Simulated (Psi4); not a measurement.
**C2H7N (dimethylamine): PBE/cc-pVDZ**

Aim: the vertical singlet–triplet gap of C2H7N (dimethylamine) at PBE/cc-pVDZ, from 2 runs. 

Program for the calculation: Psi4 1.11.

**Experimental background.**

From NIST CCCBDB, for the gas: dipole moment 1.03 D.

How close the calculation comes is told below.

## (1) The molecule

The species is C2H7N (10 atoms), meant as a singlet with charge 0. As SMILES, `CNC`. Geometry: relaxed at PBE0-D4/def2-TZVP.

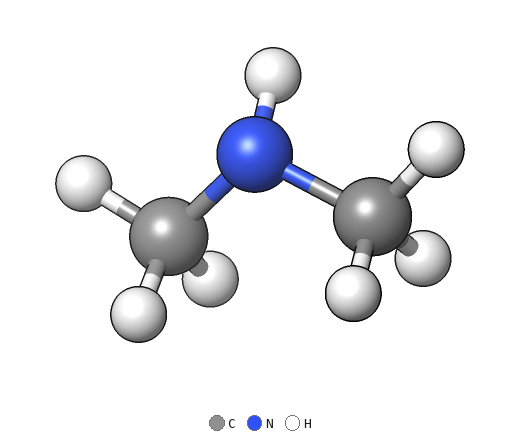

The structure, seen from a chosen angle (carbon grey, nitrogen blue, hydrogen white).

## (2) The energy at PBE/cc-pVDZ

c2h7n.xyz reads:

```xyz
10
C2H7N
C     -0.856700     0.407300    -0.748800
N     -0.459900    -0.174400     0.512500
C      0.945800    -0.503900     0.558500
H     -1.910600     0.690500    -0.714000
H     -0.740700    -0.334800    -1.544500
H     -0.268400     1.295100    -1.038900
H     -0.689100     0.456900     1.268600
H      1.158300    -1.294800    -0.167100
H      1.207400    -0.885700     1.547500
H      1.613700     0.343700     0.326200
```

c2h7n.py reads:

```python
import psi4

psi4.set_memory('1600 MB')
psi4.set_num_threads(1)
psi4.core.set_output_file('psi4.out', False)

with open('c2h7n.xyz') as f:
    atoms = ''.join(f.readlines()[2:])
molecule = psi4.geometry('0 1\n' + atoms + 'symmetry c1')

psi4.set_options({
    'basis': 'cc-pVDZ',
    'puream': True,
    'e_convergence': 1e-09,
    'd_convergence': 1e-08,
    'scf_type': 'pk',
    'dft_radial_points': 99,
    'dft_spherical_points': 590,
})

e_tot, wfn = psi4.energy('PBE', return_wfn=True)
print('E =', round(e_tot, 9))
```

The run is started by

```console
$ python c2h7n.py
```

psi4.out:

```text
=> Loading Basis Set <=

    Name: CC-PVDZ
    Role: ORBITAL
    Keyword: BASIS

         ---------------------------------------------------------
                                   SCF
                              RKS Reference
                        1 Threads,   1525 MiB Core
         ---------------------------------------------------------

  ==> Geometry <==

    Molecular point group: c1
    Full point group: C1

    Geometry (in Angstrom), charge = 0, multiplicity = 1:

       Center              X                  Y                   Z               Mass
    ------------   -----------------  -----------------  -----------------  -----------------
         C           -0.745791160295     0.481167624887    -0.850186423896    12.000000000000
         N           -0.348991160295    -0.100532375113     0.411113576104    14.003074004430
         C            1.056708839705    -0.430032375113     0.457113576104    12.000000000000
         H           -1.799691160295     0.764367624887    -0.815386423896     1.007825032230
         H           -0.629791160295    -0.260932375113    -1.645886423896     1.007825032230
         H           -0.157491160295     1.368967624887    -1.140286423896     1.007825032230
         H           -0.578191160295     0.530767624887     1.167213576104     1.007825032230
         H            1.269208839705    -1.220932375113    -0.268486423896     1.007825032230
         H            1.318308839705    -0.811832375113     1.446113576104     1.007825032230
         H            1.724608839705     0.417567624887     0.224813576104     1.007825032230

  Running in c1 symmetry.

  Rotational constants: A =      1.16450  B =      0.31482  C =      0.27781 [cm^-1]
  Rotational constants: A =  34910.81700  B =   9438.05503  C =   8328.43604 [MHz]
  Nuclear repulsion =   84.520059176913307

  Charge       = 0
  Multiplicity = 1
  Electrons    = 26
  Nalpha       = 13
  Nbeta        = 13

  ==> Algorithm <==

  SCF Algorithm Type is PK.
  DIIS enabled.
  MOM disabled.
  Fractional occupation disabled.
  Guess Type is SAD.
  Energy threshold   = 1.00e-09
  Density threshold  = 1.00e-08
  Integral threshold = 1.00e-12

  ==> Primary Basis <==

  Basis Set: CC-PVDZ
    Blend: CC-PVDZ
    Number of shells: 39
    Number of basis functions: 77
    Number of Cartesian functions: 80
    Spherical Harmonics?: true
    Max angular momentum: 2

  ==> DFT Potential <==

   => LibXC <=

    Version 7.1.2

   => Composite Functional: PBE <=

    PBE GGA Exchange-Correlation Functional

    Deriv               =              1
    GGA                 =           TRUE
    Meta                =          FALSE

    Exchange Hybrid     =          FALSE
    MP2 Hybrid          =          FALSE

   => Exchange Functionals <=

    1.0000     XC_GGA_X_PBE

   => Correlation Functionals <=

    1.0000     XC_GGA_C_PBE

   => LibXC Density Thresholds  <==

    XC_GGA_C_PBE:  1.00E-12
    XC_GGA_X_PBE:  1.00E-15

   => Molecular Quadrature <=

    Radial Scheme          =       TREUTLER
    Pruning Scheme         =           NONE
    Nuclear Scheme         =       TREUTLER

    Blocking Scheme        =         OCTREE
    BS radius alpha        =              1
    Pruning alpha          =              1
    Radial Points          =             99
    Spherical Points       =            590
    Total Points           =         550867
    Total Blocks           =           3909
    Max Points             =            256
    Max Functions          =             77
    Weights Tolerance      =       1.00E-15

  ==> Integral Setup <==

  Using in-core PK algorithm.
   Calculation information:
      Number of atoms:                  10
      Number of AO shells:              39
      Number of primitives:            101
      Number of atomic orbitals:        80
      Number of basis functions:        77

      Integral cutoff                 1.00e-12
      Number of threads:                 1

  Performing in-core PK
  Using 9021012 doubles for integral storage.
  We computed 304348 shell quartets total.
  Whereas there are 304590 unique shell quartets.

  ==> DiskJK: Disk-Based J/K Matrices <==

    J tasked:                  Yes
    K tasked:                   No
    wK tasked:                  No
    Memory [MiB]:              268
    Schwarz Cutoff:          1E-12

  Cached 50.0% of DFT collocation blocks in 0.565 [GiB].

  Minimum eigenvalue in the overlap matrix is 1.0585957375E-02.
  Reciprocal condition number of the overlap matrix is 1.8760510725E-03.
    Using symmetric orthogonalization.

  ==> Pre-Iterations <==

  SCF Guess: Superposition of Atomic Densities via on-the-fly atomic UHF (no occupation information).

   -------------------------
    Irrep   Nso     Nmo
   -------------------------
     A         77      77
   -------------------------
    Total      77      77
   -------------------------

  ==> Iterations <==

                        Total Energy        Delta E     RMS |[F,P]|

   @RKS iter SAD:  -134.52116929105091   -1.34521e+02   0.00000e+00
   @RKS iter   1:  -134.54175628395475   -2.05870e-02   1.16355e-02 DIIS/ADIIS
   @RKS iter   2:  -133.80422542350249    7.37531e-01   1.86879e-02 DIIS/ADIIS
   @RKS iter   3:  -134.95787080345019   -1.15365e+00   2.40651e-03 DIIS/ADIIS
   @RKS iter   4:  -134.96826325163036   -1.03924e-02   1.42166e-03 DIIS/ADIIS
   @RKS iter   5:  -134.97341617323866   -5.15292e-03   1.50445e-04 DIIS/ADIIS
   @RKS iter   6:  -134.97348190813142   -6.57349e-05   2.43114e-05 DIIS
   @RKS iter   7:  -134.97348380504931   -1.89692e-06   6.71303e-06 DIIS
   @RKS iter   8:  -134.97348397576440   -1.70715e-07   3.98909e-07 DIIS
   @RKS iter   9:  -134.97348397621943   -4.55032e-10   8.55567e-08 DIIS
   @RKS iter  10:  -134.97348397624245   -2.30216e-11   2.05671e-08 DIIS
   @RKS iter  11:  -134.97348397624395   -1.50635e-12   3.54367e-09 DIIS
  Energy and wave function converged.

  ==> Post-Iterations <==

   Electrons on quadrature grid:
      Ntotal   =   26.0000015320 ; deviation = 1.532e-06

    Orbital Energies [Eh]
    ---------------------

    Doubly Occupied:

       1A    -13.974670     2A     -9.903582     3A     -9.903571
       4A     -0.817962     5A     -0.628919     6A     -0.559204
       7A     -0.434616     8A     -0.386253     9A     -0.385331
      10A     -0.333305    11A     -0.314865    12A     -0.312546
      13A     -0.168966

    Virtual:

      14A      0.040366    15A      0.076614    16A      0.088234
      17A      0.106828    18A      0.112485    19A      0.134612
      20A      0.142885    21A      0.172585    22A      0.226251
      23A      0.375393    24A      0.405311    25A      0.421079
      26A      0.442920    27A      0.473484    28A      0.548313
      29A      0.570775    30A      0.598317    31A      0.604668
      32A      0.616271    33A      0.623611    34A      0.650514
      35A      0.676930    36A      0.758199    37A      0.778193
      38A      0.796545    39A      0.878594    40A      0.914026
      41A      0.945504    42A      1.146256    43A      1.179703
      44A      1.232576    45A      1.325489    46A      1.336642
      47A      1.367350    48A      1.370569    49A      1.443339
      50A      1.549121    51A      1.559568    52A      1.566359
      53A      1.599622    54A      1.612547    55A      1.631020
      56A      1.681910    57A      1.769580    58A      1.774753
      59A      1.807831    60A      1.835130    61A      1.927183
      62A      1.964845    63A      1.993194    64A      2.016409
      65A      2.081615    66A      2.134912    67A      2.237328
      68A      2.317805    69A      2.331947    70A      2.356441
      71A      2.369605    72A      2.409894    73A      2.487161
      74A      2.559482    75A      2.615184    76A      2.654596
      77A      2.953637

    Final Occupation by Irrep:
              A
    DOCC [    13 ]
    NA   [    13 ]
    NB   [    13 ]

  @RKS Final Energy:  -134.97348397624395

   => Energetics <=

    Nuclear Repulsion Energy =             84.5200591769133069
    One-Electron Energy =                -348.2961347821526488
    Two-Electron Energy =                 149.0122219462778617
    DFT Exchange-Correlation Energy =     -20.2096303172824996
    Empirical Dispersion Energy =           0.0000000000000000
    VV10 Nonlocal Energy =                  0.0000000000000000
    Total Energy =                       -134.9734839762439549

Computation Completed

Properties will be evaluated at   0.000000,   0.000000,   0.000000 [a0]

Properties computed using the SCF density matrix

 Multipole Moments:

 ------------------------------------------------------------------------------------
     Multipole            Electronic (a.u.)      Nuclear  (a.u.)        Total (a.u.)
 ------------------------------------------------------------------------------------

 L = 1.  Multiply by 2.5417464519 to convert [e a0] to [Debye]
 Dipole X            :         -0.9857667            1.0762554            0.0904887
 Dipole Y            :         -0.4520196            0.7389930            0.2869734
 Dipole Z            :          1.0438080           -0.9685735            0.0752345
 Magnitude           :                                                    0.3101647

 ------------------------------------------------------------------------------------

	total time  =         19 seconds =       0.32 minutes
```

The script printed:

```text
E = -134.973483976
```

Wall time 21 s (1 thread of Intel Xeon Platinum 8488C (Sapphire Rapids), shared host); peak memory 0.92 GiB.

(Continued in part 2 of 2.)
